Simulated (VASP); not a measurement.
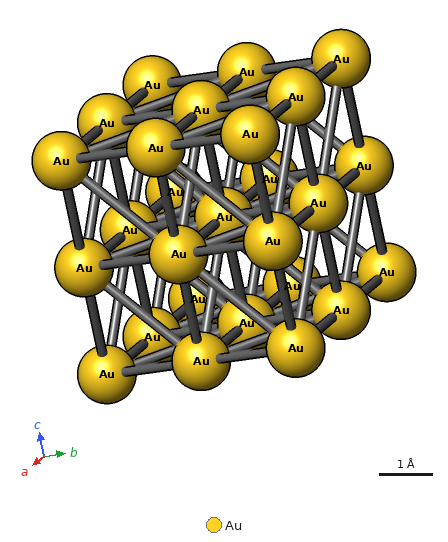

**Figure 1.** The structure (ball-and-stick view of the cell of the calculation, seen slightly off an axis).

Run report: Au, core levels calculation (part 1 of 2)

- system: Au (Fm-3m, 8 atoms in the cell)
- method: Kohn-Sham DFT of a periodic cell, LDA, VASP PAW LDA potentials, recommended, no spin polarisation (VASP 6.6.1)

The structure derives from an entry of the Crystallography Open Database.

**INCAR**
```
SYSTEM = Au
PREC = Accurate
ENCUT = 520
EDIFF = 1E-6
ISMEAR = 1
SIGMA = 0.1
LREAL = .FALSE.
LASPH = .TRUE.
NELM = 60
ALGO = Normal
ISIF = 2
LWAVE = .FALSE.
LCHARG = .FALSE.
ICORELEVEL = 1
KPAR = 4
```

**KPOINTS**
```
Automatic mesh
0
G
  7 7 7
  0 0 0
```

**POSCAR**
```
Au
1.0
    0.0000000000      4.0700000000      4.0700000000
    4.0700000000      0.0000000000      4.0700000000
    4.0700000000      4.0700000000      0.0000000000
Au
8
Direct
    0.0000000000      0.0000000000      0.0000000000
    0.0000000000      0.0000000000      0.5000000000
    0.0000000000      0.5000000000      0.0000000000
    0.0000000000      0.5000000000      0.5000000000
    0.5000000000      0.0000000000      0.0000000000
    0.5000000000      0.0000000000      0.5000000000
    0.5000000000      0.5000000000      0.0000000000
    0.5000000000      0.5000000000      0.5000000000
```

Machine: 4 threads of Intel Xeon @ 2.50GHz (Skylake/Cascade Lake), 64 GiB of memory available, shared host.

Launched with:
```bash
cat potpaw_LDA.64/Au/POTCAR > POTCAR
mpirun -np 4 vasp_std > vasp.out
```

**OSZICAR**
```
N       E                     dE             d eps       ncg     rms          rms(c)
DAV:   1     0.620608435456E+03    0.62061E+03   -0.45778E+04  2080   0.165E+03
DAV:   2    -0.164092652400E+02   -0.63702E+03   -0.61618E+03  2232   0.370E+02
DAV:   3    -0.378781634311E+02   -0.21469E+02   -0.21040E+02  2288   0.638E+01
DAV:   4    -0.381453732210E+02   -0.26721E+00   -0.26626E+00  2220   0.697E+00
DAV:   5    -0.381485765991E+02   -0.32034E-02   -0.32024E-02  2248   0.774E-01    0.282E+01
DAV:   6    -0.357397718035E+02    0.24088E+01   -0.62718E+00  2136   0.133E+01    0.174E+01
DAV:   7    -0.355549177390E+02    0.18485E+00   -0.71520E-01  2200   0.417E+00    0.677E+00
DAV:   8    -0.355297714069E+02    0.25146E-01   -0.61753E-02  2160   0.137E+00    0.773E-01
DAV:   9    -0.355297412729E+02    0.30134E-04   -0.29181E-04  2296   0.998E-02    0.574E-02
DAV:  10    -0.355297528077E+02   -0.11535E-04   -0.97407E-06  2148   0.166E-02    0.474E-03
DAV:  11    -0.355297523560E+02    0.45178E-06   -0.25492E-06  1432   0.800E-03
   1 F= -.35529752E+02 E0= -.35530781E+02  d E =0.308648E-02
```

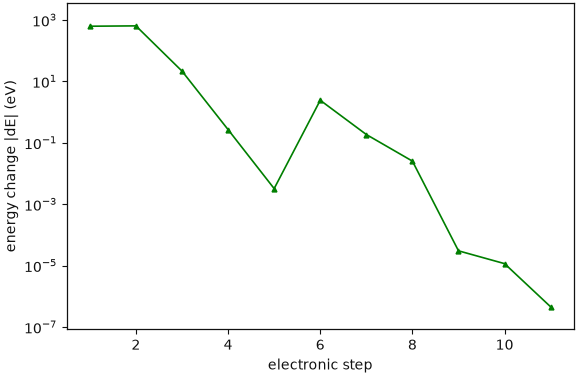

**Figure 2.** Convergence of the self-consistent field: energy change |dE| against the electronic step. It takes 11 electronic steps. The density is held fixed in the first few steps, and dE rises again when its update begins.

**Parts of OUTCAR**
```
SYSTEM = Au
   PREC = Accurate
   ENCUT = 520
   EDIFF = 1E-6
   ISMEAR = 1
   LREAL = .FALSE.
   LASPH = .TRUE.
   NELM = 60
   ISIF = 2

 ion  position               nearest neighbor table
   1  0.000  0.000  0.000-   2 2.88   3 2.88   5 2.88   2 2.88   4 2.88   6 2.88   3 2.88   4 2.88
                             7 2.88   5 2.88   6 2.88   7 2.88
   2  0.000  0.000  0.500-   1 2.88   4 2.88   6 2.88   1 2.88   3 2.88   5 2.88   3 2.88   4 2.88
                             8 2.88   5 2.88   6 2.88   8 2.88
   3  0.000  0.500  0.000-   1 2.88   4 2.88   7 2.88   2 2.88   4 2.88   8 2.88   1 2.88   2 2.88
                             5 2.88   5 2.88   7 2.88   8 2.88
   4  0.000  0.500  0.500-   2 2.88   3 2.88   8 2.88   1 2.88   3 2.88   7 2.88   1 2.88   2 2.88
                             6 2.88   6 2.88   7 2.88   8 2.88
   5  0.500  0.000  0.000-   1 2.88   6 2.88   7 2.88   2 2.88   6 2.88   8 2.88   3 2.88   7 2.88
                             8 2.88   1 2.88   2 2.88   3 2.88
   6  0.500  0.000  0.500-   2 2.88   5 2.88   8 2.88   1 2.88   5 2.88   7 2.88   4 2.88   7 2.88
                             8 2.88   1 2.88   2 2.88   4 2.88
   7  0.500  0.500  0.000-   3 2.88   5 2.88   8 2.88   4 2.88   6 2.88   8 2.88   1 2.88   5 2.88
                             6 2.88   1 2.88   3 2.88   4 2.88
   8  0.500  0.500  0.500-   4 2.88   6 2.88   7 2.88   3 2.88   5 2.88   7 2.88   2 2.88   5 2.88
                             6 2.88   2 2.88   3 2.88   4 2.88

  LATTYP: Found a face centered cubic cell.
 ALAT       =     8.1400000000

  Lattice vectors:

 A1 = (   0.0000000000,   4.0700000000,   4.0700000000)
 A2 = (   4.0700000000,   0.0000000000,   4.0700000000)
 A3 = (   4.0700000000,   4.0700000000,   0.0000000000)

Analysis of symmetry for initial positions (statically):
=====================================================================
 Subroutine PRICEL returns following result:

  LATTYP: Found a face centered cubic cell.
 ALAT       =     4.0700000000

  Lattice vectors:

 A1 = (   0.0000000000,   2.0350000000,   2.0350000000)
 A2 = (   2.0350000000,   0.0000000000,   2.0350000000)
 A3 = (   2.0350000000,   2.0350000000,   0.0000000000)

   8 primitive cells build up your supercell.

 Routine SETGRP: Setting up the symmetry group for a
 face centered cubic supercell.

 Subroutine GETGRP returns: Found 48 space group operations
 (whereof 48 operations were pure point group operations)
 out of a pool of 48 trial point group operations.

The static configuration has the point symmetry O_h .

Analysis of symmetry for dynamics (positions and initial velocities):
=====================================================================
 Subroutine PRICEL returns following result:

  LATTYP: Found a face centered cubic cell.
 ALAT       =     4.0700000000

  Lattice vectors:

 A1 = (   0.0000000000,   2.0350000000,   2.0350000000)
 A2 = (   2.0350000000,   0.0000000000,   2.0350000000)
 A3 = (   2.0350000000,   2.0350000000,   0.0000000000)

   8 primitive cells build up your supercell.

 Routine SETGRP: Setting up the symmetry group for a
 face centered cubic supercell.

 Subroutine GETGRP returns: Found 48 space group operations
 (whereof 48 operations were pure point group operations)
 out of a pool of 48 trial point group operations.

The dynamic configuration has the point symmetry O_h .

 Subroutine INISYM returns: Found 48 space group operations
 (whereof 48 operations are pure point group operations),
 and found     8 'primitive' translations

----------------------------------------------------------------------------------------

                                     Primitive cell

  volume of cell :      16.8548

  direct lattice vectors                    reciprocal lattice vectors
     0.000000000  2.035000000  2.035000000    -0.245700246  0.245700246  0.245700246
     2.035000000  0.000000000  2.035000000     0.245700246 -0.245700246  0.245700246
     2.035000000  2.035000000  0.000000000     0.245700246  0.245700246 -0.245700246

  length of vectors
     2.877924599  2.877924599  2.877924599     0.425565309  0.425565309  0.425565309

  position of ions in fractional coordinates (direct lattice)
     0.000000000  0.000000000  0.000000000

  ion indices of the primitive-cell ions
   primitive index   ion index
                 1           1

----------------------------------------------------------------------------------------

 KPOINTS: Automatic mesh

Automatic generation of k-mesh.
 Grid dimensions read from file:
 generate k-points for:    7    7    7

 Generating k-lattice:

  Cartesian coordinates                     Fractional coordinates (reciprocal lattice)
    -0.017550018  0.017550018  0.017550018     0.142857143  0.000000000  0.000000000
     0.017550018 -0.017550018  0.017550018     0.000000000  0.142857143  0.000000000
     0.017550018  0.017550018 -0.017550018     0.000000000  0.000000000  0.142857143

  Length of vectors
     0.030397522  0.030397522  0.030397522

  Shift w.r.t. Gamma in fractional coordinates (k-lattice)
     0.000000000  0.000000000  0.000000000

 Subroutine IBZKPT returns following result:
 ===========================================

 Found     20 irreducible k-points:

 Following reciprocal coordinates:
            Coordinates               Weight
  0.000000  0.000000  0.000000      1.000000
  0.142857  0.000000  0.000000      8.000000
  0.285714  0.000000  0.000000      8.000000
  0.428571  0.000000  0.000000      8.000000
  0.142857  0.142857  0.000000      6.000000
  0.285714  0.142857  0.000000     24.000000
  0.428571  0.142857  0.000000     24.000000
 -0.428571  0.142857  0.000000     24.000000
 -0.285714  0.142857  0.000000     24.000000
 -0.142857  0.142857  0.000000     12.000000
  0.285714  0.285714  0.000000      6.000000
  0.428571  0.285714  0.000000     24.000000
 -0.428571  0.285714  0.000000     24.000000
 -0.285714  0.285714  0.000000     12.000000
  0.428571  0.428571  0.000000      6.000000
 -0.428571  0.428571  0.000000     12.000000
  0.428571  0.285714  0.142857     24.000000
 -0.428571  0.285714  0.142857     48.000000
 -0.428571  0.428571  0.142857     24.000000
 -0.285714  0.428571  0.142857     24.000000
   k-points           NKPTS =     20   k-points in BZ     NKDIM =     20   number of bands    NBANDS=     52
   number of dos      NEDOS =    301   number of ions     NIONS =      8
   total plane-waves  NPLWV = 110592
   dimension x,y,z NGX =    48 NGY =   48 NGZ =   48
   dimension x,y,z NGXF=    96 NGYF=   96 NGZF=   96
   ions per type =               8
   NGX,Y,Z   is equivalent  to a cutoff of  13.86, 13.86, 13.86 a.u.
   NGXF,Y,Z  is equivalent  to a cutoff of  27.73, 27.73, 27.73 a.u.
 SYSTEM =  Au
   PREC   = accura    normal or accurate (medium, high low for compatibility)
   ISTART =      0    job   : 0-new  1-cont  2-samecut
   ICHARG =      2    charge: 1-file 2-atom 10-const
   ISPIN  =      1    spin polarized calculation?
   LNONCOLLINEAR =      F non collinear calculations
   LSORBIT =      F    spin-orbit coupling
   LASPH  =      T    aspherical Exc in radial PAW
   ENCUT  =  520.0 eV  38.22 Ry    6.18 a.u.  10.70 10.70 10.70*2*pi/ulx,y,z
   NELM   =     60;   NELMIN=  2; NELMDL= -5     # of ELM steps
   EDIFF  = 0.1E-05   stopping-criterion for ELM
   LREAL  =      F    real-space projection
   EDIFFG = 0.1E-04   stopping-criterion for IOM
   NSW    =      0    number of steps for IOM
   IBRION =     -1    ionic relax: 0-MD 1-quasi-New 2-CG
   NFREE  =      0    steps in history (QN), initial steepest desc. (CG)
   ISIF   =      2    stress and relaxation
   ISYM   =      2    0-nonsym 1-usesym 2-fastsym
   POTIM  = 0.5000    time-step for ionic-motion
   TEBEG  =    0.0;   TEEND  =   0.0 temperature during run
   PSTRESS=    0.0 pullay stress
   NELECT =      88.0000    total number of electrons
   NUPDOWN=      -1.0000    fix difference up-down
   EMIN   =  10.00;   EMAX   =-10.00  energy-range for DOS
   EFERMI =   0.00;   METHOD = LEGACY
   ISMEAR =     1;   SIGMA  =   0.10  broadening in eV -4-tet -1-fermi 0-gaus
   EFERMI_NEDOS =   21; number of points for ismear=-14 and -15
   IALGO  =     38    algorithm
   IMIX   =      4    mixing-type and parameters
     AMIX     =   0.40;   BMIX     =  1.00
     AMIX_MAG =   1.60;   BMIX_MAG =  1.00
  volume/ion in A,a.u.               =      16.85       113.74
  Fermi-wavevector in a.u.,A,eV,Ry     =   1.420032  2.683470 27.436005  2.016489
  Thomas-Fermi vector in A             =   2.540990
   LORBIT       =      0    0 simple, 1 ext, 2 COOP (PROOUT), +10 PAW based schemes
   GGA     = CA    functional components
   LHFCALC =     F    Hartree Fock is set to
   AEXX    =    0.0000 exact exchange contribution
   IVDW    =     0    specifies the selected vdW correction
   LEPSILON=     F    determine dielectric tensor
   LRPA    =     F    only Hartree local field effects (RPA)
 non-spin polarized calculation
 Methfessel and Paxton  Order N= 1 SIGMA  =   0.10
  energy-cutoff  :      520.00
  volume of cell :      134.84
 maximum number of plane-waves:      3695
 NGX is ok and might be reduce to    48
   NGX = 21   NGY = 21   NGZ = 21

 number of electron      87.9999993 magnetization

 Free energy of the ion-electron system (eV)
  ---------------------------------------------------
  ext. energy  EPLUGINS =         0.00000000
  ---------------------------------------------------
  free energy    TOTEN  =       -35.52975236 eV

  energy without entropy =      -35.53283884  energy(sigma->0) =      -35.53078118

 the core state eigenenergies are
   1-  1s -80164.1218  2s -14147.9449  2p -12247.9057  3s  -3331.8326  3p  -2779.7254
       3d  -2188.3737  4s   -712.8852  4p   -531.4551  4d   -313.1560  4f    -69.7548
       5s    -95.7636  5p    -47.3448
   2-  1s -80164.1218  2s -14147.9449  2p -12247.9057  3s  -3331.8326  3p  -2779.7254
       3d  -2188.3737  4s   -712.8852  4p   -531.4551  4d   -313.1560  4f    -69.7548
       5s    -95.7636  5p    -47.3448
   3-  1s -80164.1218  2s -14147.9449  2p -12247.9057  3s  -3331.8326  3p  -2779.7254
       3d  -2188.3737  4s   -712.8852  4p   -531.4551  4d   -313.1560  4f    -69.7548
       5s    -95.7636  5p    -47.3448
   4-  1s -80164.1218  2s -14147.9449  2p -12247.9057  3s  -3331.8326  3p  -2779.7254
       3d  -2188.3737  4s   -712.8852  4p   -531.4551  4d   -313.1560  4f    -69.7548
       5s    -95.7636  5p    -47.3448
   5-  1s -80164.1218  2s -14147.9449  2p -12247.9057  3s  -3331.8326  3p  -2779.7254
       3d  -2188.3737  4s   -712.8852  4p   -531.4551  4d   -313.1560  4f    -69.7548
       5s    -95.7636  5p    -47.3448
   6-  1s -80164.1218  2s -14147.9449  2p -12247.9057  3s  -3331.8326  3p  -2779.7254
       3d  -2188.3737  4s   -712.8852  4p   -531.4551  4d   -313.1560  4f    -69.7548
       5s    -95.7636  5p    -47.3448
   7-  1s -80164.1218  2s -14147.9449  2p -12247.9057  3s  -3331.8326  3p  -2779.7254
       3d  -2188.3737  4s   -712.8852  4p   -531.4551  4d   -313.1560  4f    -69.7548
       5s    -95.7636  5p    -47.3448
   8-  1s -80164.1218  2s -14147.9449  2p -12247.9057  3s  -3331.8326  3p  -2779.7254
       3d  -2188.3737  4s   -712.8852  4p   -531.4551  4d   -313.1560  4f    -69.7548
       5s    -95.7636  5p    -47.3448

 E-fermi :   9.4205     XC(G=0): -13.0474     alpha+bet :-14.2031

 val. band max:        9.3463320957   @ k =  -0.4286   0.2857   0.0000
 cond. band min:       9.4919787302   @ k =  -0.2857   0.2857   0.0000
 fundamental gap:      0.1456466346
 Fermi energy:         9.4205449333
```

Cost: the VASP run behind this (8 atoms in its input) took 33 s on 4 MPI ranks of Intel Xeon Platinum 8259CL (Skylake/Cascade Lake). The machine was shared, so the time is rough.
